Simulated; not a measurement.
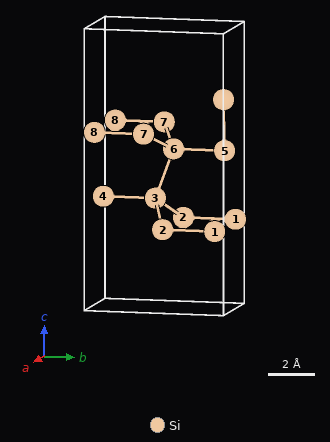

Figure 1. The starting structure (ball-and-stick view of the cell of the calculation, with the vacuum cut short, seen slightly off an axis; atoms are numbered from 1 in the order of the input). Near neighbours in the crystal (not all of them lie inside the picture): Si has 3 Si at 2.24 to 2.55 Å; Si has 4 Si at 2.31 to 2.38 Å; Si has 5 Si at 2.24 to 2.55 Å.

**Si: geometry relaxation (part 1 of 4)**

The run: geometry relaxation of Si (slab, 9 atoms in the cell). Method and program: DFT PBE, scalar-relativistic, plane waves, PAW, PAW set soft_1, spin-polarised.

The structure derives from a Materials Project entry. The input holds or restrains some coordinates. Figures and captions count atoms from 1; the log counts them from 0 in places.

The program's output:
```
Engine: dft, x86_64-unknown-linux-gnu
Pseudopotentials: kind: paw
Pseudopotential: Si, paw, valence charge 4, recommended cutoff 420 eV (normal), [file]
Functional definition: PBE
  parameter kappa = 0.804
  parameter beta = 0.06672455060314922
  exchange = pbe_x(kappa = kappa, mu = beta*pi^2/3)
  correlation = pbe_c(beta = beta)
Crystal: 9 atoms, lattice volume = 484.153 Å³
Basis set: ecut = 420 eV, 9523 PW (Γ), exchange–correlation on 54×90×270 points (8 copies of the dense FFT grid, shifted against one another)
Bands: 28, of which v1, the nominal top of the filled ones, is band 18 counted from 1 (17 counted from 0)
Symmetry: 2 space group operations
k-points: 12 of 28 (time reversal used)
Non-local potential: Si, projectors of the file, l = 0: 2, l = 1: 2, l = 2: 1
PAW form: soft (Blöchl's): semilocal exchange-correlation on the pseudo side does not see the compensation charge
PAW one-centre angular grid: Si, 110 points (default); XC on 64 Gauss nodes
Initial density: superposition of atomic densities (neutral atoms: chi_scale 0, normalization atom)
Starting moments: Σ|m| = 2 μB on 1 of 9 sites
Initial wavefunctions: pseudopotential atomic-orbital guess
Functional: x = pbe(κ = 0.804, μ = 0.2195149727645171), c = pbe(β = 0.06672455060314922)
SCF iter   1: F=—  HF=-5717.312595 eV  |F-HF|=—  |Δ(HF+E_count)|=         —  Δρ=1.43e-2 (↑1.43e-2 ↓1.36e-2)  dr2=5.30e0  dr2_m=1.76e-1  M=0.974 μB ∫|m|=1.084 μB  β_m=0.30  ethr=3.10e-3  p=0.000 e·Å  D=1.55e-8 V/Å  ΔV_dip=-0.00 eV  dr2_dipole=1.62e-1  V_vac-E_F(+/−)=6.15/6.15 eV  ⟨swp⟩=11.9  Hψ=5401  notcnv=0  defer=6
efield: sawtooth ramp at fractional position 0.8252 (placed from the atoms, in the widest stretch of the axis that holds none; the zero of the levels goes with the place), width 0.0400; the density the first Hamiltonian is built on has a dipole p = 0.000 e·Å; the dipole correction subtracts the counter field D = 1.55e-8 V/Å, which shifts the + side's vacuum level by -0.00 eV against the − side's; the planar-averaged density in the ramp window peaks in size at 9.5e-8 e/Å³
preconditioner: auto → LDOS  [metal: Δε(μ)=0.058 eV  Ē_g=7.555 eV  σ=0.050 eV  W_gap=0.50  n_scr=38 (ndim 8)  ℏωp=10.1 eV  f_vac=0.508  D(μ)=3.57/eV (n_scr^D=12)]
spin=Collinear: LDOS preconditioning applied to the charge; magnetization (m = ρ↑ − ρ↓) channel mixes plain (no charge-response kernel on spin).
SCF iter   2: F=—  HF=-5716.740612 eV  |F-HF|=—  |Δ(HF+E_count)|=   5.72e-1  Δρ=9.66e-3 (↑9.66e-3 ↓9.54e-3)  dr2=2.12e0  dr2_m=9.97e-2  M=0.967 μB ∫|m|=1.068 μB  β_m=0.30  ethr=3.10e-3  p=0.026 e·Å  D=9.68e-3 V/Å  ΔV_dip=-0.19 eV  dr2_dipole=2.33e-2  V_vac-E_F(+/−)=5.52/5.71 eV  ⟨swp⟩=3.3  Hψ=1209  notcnv=0  defer=70  κ⁻¹=1.0e0(r=1)
preconditioner: auto → Resta (q_TF=auto, 1.769 Å⁻¹)  ε∞=2.8  [insulator: Δε(μ)=0.066 eV  Ē_g=7.475 eV  σ=0.050 eV  W_gap=0.53  n_scr=38 (ndim 8)  ℏωp=10.1 eV  f_vac=0.513  D(μ)=2.93/eV (n_scr^D=12)  ε∞_Penn≈2.8  vacuum switching on, ρ_ref=4.1e-3 e/Å³]
spin=Collinear: Resta preconditioning applied to the charge; magnetization (m = ρ↑ − ρ↓) channel mixes plain (no charge-response kernel on spin).
SCF iter   3: F=—  HF=-5716.419377 eV  |F-HF|=—  |Δ(HF+E_count)|=   3.21e-1  Δρ=4.71e-3 (↑4.71e-3 ↓4.45e-3)  dr2=3.50e-1  dr2_m=5.90e-2  M=0.929 μB ∫|m|=1.008 μB  β_m=0.30  ethr=3.10e-3  p=0.011 e·Å  D=4.11e-3 V/Å  ΔV_dip=-0.08 eV  dr2_dipole=9.11e-2  V_vac-E_F(+/−)=4.83/4.91 eV  ⟨swp⟩=3.8  Hψ=1282  notcnv=0  defer=70  κ⁻¹=1.2e-1(r=2)
SCF iter   4: F=—  HF=-5716.465213 eV  |F-HF|=—  |Δ(HF+E_count)|=   4.58e-2  Δρ=3.67e-3 (↑3.18e-3 ↓3.67e-3)  dr2=1.93e-1  dr2_m=3.44e-2  M=0.915 μB ∫|m|=1.006 μB  β_m=0.30  ethr=9.71e-4  p=0.052 e·Å  D=1.94e-2 V/Å  ΔV_dip=-0.38 eV  dr2_dipole=5.57e-2  V_vac-E_F(+/−)=4.65/5.03 eV  ⟨swp⟩=2.2  Hψ=912  notcnv=0  defer=77  κ⁻¹=2.4e-2(r=3)
SCF iter   5: F=—  HF=-5716.488931 eV  |F-HF|=—  |Δ(HF+E_count)|=   2.37e-2  Δρ=2.53e-3 (↑2.53e-3 ↓2.49e-3)  dr2=3.01e-2  dr2_m=2.17e-2  M=0.867 μB ∫|m|=0.949 μB  β_m=0.30  ethr=5.37e-4  p=0.028 e·Å  D=1.03e-2 V/Å  ΔV_dip=-0.20 eV  dr2_dipole=1.26e-3  V_vac-E_F(+/−)=4.73/4.93 eV  ⟨swp⟩=2.1  Hψ=742  notcnv=0  defer=79  κ⁻¹=6.3e-3(r=4)
SCF iter   6: F=—  HF=-5716.511291 eV  |F-HF|=—  |Δ(HF+E_count)|=   2.24e-2  Δρ=1.76e-3 (↑1.75e-3 ↓1.76e-3)  dr2=2.44e-3  dr2_m=1.32e-2  M=0.842 μB ∫|m|=0.923 μB  β_m=0.30  ethr=8.37e-5  p=0.029 e·Å  D=1.09e-2 V/Å  ΔV_dip=-0.22 eV  dr2_dipole=2.24e-5  V_vac-E_F(+/−)=4.65/4.87 eV  ⟨swp⟩=2.7  Hψ=1111  notcnv=0  defer=79  κ⁻¹=8.5e-4(r=5)
SCF iter   7: F=—  HF=-5716.525620 eV  |F-HF|=—  |Δ(HF+E_count)|=   1.43e-2  Δρ=1.36e-3 (↑1.36e-3 ↓1.36e-3)  dr2=7.58e-4  dr2_m=8.08e-3  M=0.825 μB ∫|m|=0.904 μB  β_m=1.20  ethr=6.78e-6  p=0.030 e·Å  D=1.10e-2 V/Å  ΔV_dip=-0.22 eV  dr2_dipole=2.22e-5  V_vac-E_F(+/−)=4.63/4.85 eV  ⟨swp⟩=2.5  Hψ=1099  notcnv=0  defer=79
Mixer restart at iter 7: flushing history
spin-set hold released at iteration 7 (site moments contracting): the magnetisation degrees of freedom join the quasi-Newton model from the next iteration; the mixer history was flushed
SCF iter   8: F=—  HF=-5716.548908 eV  |F-HF|=—  |Δ(HF+E_count)|=   2.33e-2  Δρ=3.25e-4 (↑3.08e-4 ↓3.25e-4)  dr2=7.41e-4  dr2_m=3.16e-4  M=0.770 μB ∫|m|=0.844 μB  β_m=1.20  ethr=2.11e-6  p=0.031 e·Å  D=1.15e-2 V/Å  ΔV_dip=-0.23 eV  dr2_dipole=2.85e-6  V_vac-E_F(+/−)=4.62/4.85 eV  ⟨swp⟩=3.3  Hψ=1699  notcnv=0  defer=79  κ⁻¹=1.0e0(r=1)
density mixer auto → broyden: no gap read (density of states about μ 0.84 of a free-electron gas's, 38 screened modes)
SCF iter   9: F=—  HF=-5716.549713 eV  |F-HF|=—  |Δ(HF+E_count)|=   8.05e-4  Δρ=1.48e-4 (↑1.48e-4 ↓1.48e-4)  dr2=3.83e-4  dr2_m=2.97e-5  M=0.762 μB ∫|m|=0.834 μB  β_m=1.20  ethr=2.06e-6  p=0.030 e·Å  D=1.14e-2 V/Å  ΔV_dip=-0.22 eV  dr2_dipole=3.24e-5  V_vac-E_F(+/−)=4.62/4.84 eV  ⟨swp⟩=2.0  Hψ=1113  notcnv=0  defer=79  κ⁻¹=7.1e-2(r=2)
SCF iter  10: F=—  HF=-5716.549626 eV  |F-HF|=—  |Δ(HF+E_count)|=   8.75e-5  Δρ=1.05e-4 (↑9.78e-5 ↓1.05e-4)  dr2=5.86e-4  dr2_m=8.13e-6  M=0.766 μB ∫|m|=0.839 μB  β_m=1.20  ethr=1.06e-6  p=0.032 e·Å  D=1.19e-2 V/Å  ΔV_dip=-0.24 eV  dr2_dipole=1.99e-4  V_vac-E_F(+/−)=4.61/4.84 eV  ⟨swp⟩=2.5  Hψ=1013  notcnv=0  defer=79  κ⁻¹=4.1e-2(r=3)
SCF iter  11: F=—  HF=-5716.549510 eV  |F-HF|=—  |Δ(HF+E_count)|=   1.16e-4  Δρ=6.76e-5 (↑6.76e-5 ↓6.23e-5)  dr2=8.42e-5  dr2_m=2.69e-6  M=0.769 μB ∫|m|=0.842 μB  β_m=1.20  ethr=1.06e-6  p=0.031 e·Å  D=1.15e-2 V/Å  ΔV_dip=-0.23 eV  dr2_dipole=2.03e-6  V_vac-E_F(+/−)=4.61/4.84 eV  ⟨swp⟩=2.9  Hψ=1039  notcnv=0  defer=79  κ⁻¹=4.6e-3(r=4)
SCF iter  12: F=—  HF=-5716.549454 eV  |F-HF|=—  |Δ(HF+E_count)|=   5.64e-5  Δρ=2.98e-5 (↑2.94e-5 ↓2.98e-5)  dr2=1.95e-5  dr2_m=1.30e-6  M=0.781 μB ∫|m|=0.855 μB  β_m=1.20  ethr=2.34e-7  p=0.031 e·Å  D=1.16e-2 V/Å  ΔV_dip=-0.23 eV  dr2_dipole=1.14e-6  V_vac-E_F(+/−)=4.60/4.83 eV  ⟨swp⟩=2.0  Hψ=1029  notcnv=0  defer=79  κ⁻¹=1.1e-3(r=5)
SCF iter  13: F=—  HF=-5716.549465 eV  |F-HF|=—  |Δ(HF+E_count)|=   1.12e-5  Δρ=1.57e-5 (↑1.46e-5 ↓1.57e-5)  dr2=5.29e-6  dr2_m=3.96e-7  M=0.788 μB ∫|m|=0.863 μB  β_m=1.20  ethr=4.34e-8  p=0.031 e·Å  D=1.15e-2 V/Å  ΔV_dip=-0.23 eV  dr2_dipole=1.37e-9  V_vac-E_F(+/−)=4.60/4.83 eV  ⟨swp⟩=18.1  Hψ=4764  notcnv=0  κ⁻¹=3.4e-4(r=6)
SCF iter  14: F=—  HF=-5716.549469 eV  |F-HF|=—  |Δ(HF+E_count)|=   3.78e-6  Δρ=6.53e-6 (↑6.53e-6 ↓6.10e-6)  dr2=1.52e-6  dr2_m=1.77e-8  M=0.792 μB ∫|m|=0.867 μB  β_m=1.20  ethr=1.47e-8  p=0.031 e·Å  D=1.15e-2 V/Å  ΔV_dip=-0.23 eV  dr2_dipole=3.07e-8  V_vac-E_F(+/−)=4.60/4.83 eV  ⟨swp⟩=7.0  Hψ=3015  notcnv=0  κ⁻¹=7.2e-5(r=7)
SCF iter  15: F=—  HF=-5716.549468 eV  |F-HF|=—  |Δ(HF+E_count)|=   4.82e-8  Δρ=3.60e-6 (↑3.23e-6 ↓3.60e-6)  dr2=3.26e-7  dr2_m=1.21e-8  M=0.793 μB ∫|m|=0.868 μB  β_m=1.20  ethr=4.22e-9  p=0.031 e·Å  D=1.15e-2 V/Å  ΔV_dip=-0.23 eV  dr2_dipole=1.35e-8  V_vac-E_F(+/−)=4.60/4.83 eV  ⟨swp⟩=5.0  Hψ=2294  notcnv=0  κ⁻¹=3.1e-5(r=8)
SCF iter  16: F=-5716.549468 eV  HF=-5716.549468 eV  |F-HF|=3.45e-8  |Δ(HF+E_count)|=   8.56e-8  Δρ=1.68e-6 (↑1.61e-6 ↓1.68e-6)  dr2=6.95e-8  dr2_m=4.21e-9  M=0.793 μB ∫|m|=0.868 μB  ethr=9.07e-10  p=0.031 e·Å  D=1.15e-2 V/Å  ΔV_dip=-0.23 eV  dr2_dipole=8.54e-9  V_vac-E_F(+/−)=4.60/4.83 eV  ⟨swp⟩=3.6  Hψ=1835  notcnv=0
SCF 1 converged in 16 iterations: F = -5716.549468 eV  dr2 = 6.95e-8
  greatest PAW one-centre occupation: 0.732 electrons in one spin orbital (limit 2), on the Si atom at site 8 (counted from 0), in its partial waves of l = 0
relax step   1: F+E_penalty+E_count = -5716.54946837 eV  Δ(F+E_penalty+E_count) = +0.000e0 eV  max|allowed force component| = 1.224e0 eV/Å  Δτ_max = 0.0000 Å  (16 SCF iters, dr2 threshold 1.56e-5 eV, accepted)
Initial density: handed on by an earlier stage of this run
Starting moments: Σ|m| = 2 μB on 1 of 9 sites; this step starts from the density that it was given
Initial wavefunctions: those handed on with the density
iter 1 solved again at ethr=1.19e-4 eV; its pass at ethr=3.10e-3 eV (dr2=4.28e-2 eV) is discarded
```

Run time: the PBE relaxation behind this (9 atoms in its input) took 83 s of wall time on 2 threads of Intel Xeon Platinum 8488C (Sapphire Rapids), with a peak memory of 0.81 GiB. Command: `dft run input.yaml --threads 2 --pin off --max-ram 6144MiB --backend cpu --events-out ev --progress --plain --runs-dir out`. The host was shared, so the time is rough. The program was a development build.
